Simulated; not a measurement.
# LiCoPO₄: which moments are parallel?

LiCoPO₄ in the orthorhombic space group Pnma. Collinear spins, PBEsol+U. Red arrows stand for moments up, blue ones for moments down; the arrows' direction in space is only a way to draw them. Other atoms are drawn small. Thin lines mark a cell that repeats in the calculation.

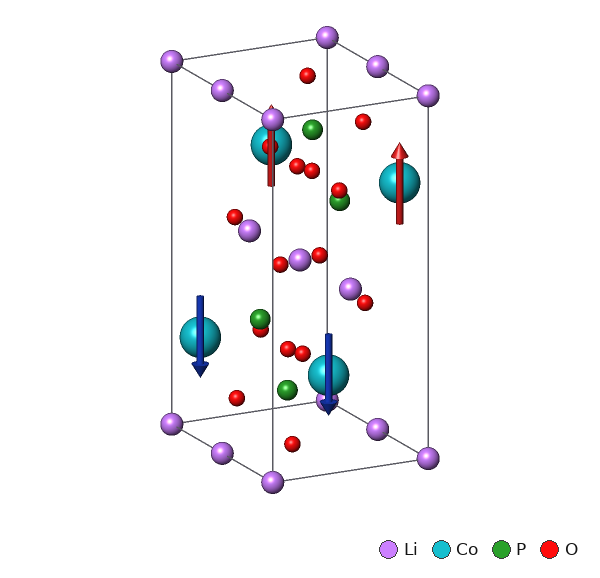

The Co atoms carry 2.57 μB each, as the program attributes them to the atoms. Counted once each, as many moments point up as down, so the order is antiferromagnetic. Seen from any one Co atom, all four Co at 3.82 Å are parallel; both Co at 4.70 Å are parallel; both Co at 5.41 Å are antiparallel. Whether this order is the lowest in energy takes runs of other orders to tell.

Measured cost: 5.7 s on 1 × NVIDIA GB200 with 32 threads of Arm Neoverse V2, shared host (SCF, PBEsol+U, spin-polarised, LiCoPO4, 28 atoms, k-mesh 4×6×6, cutoff 420 eV).
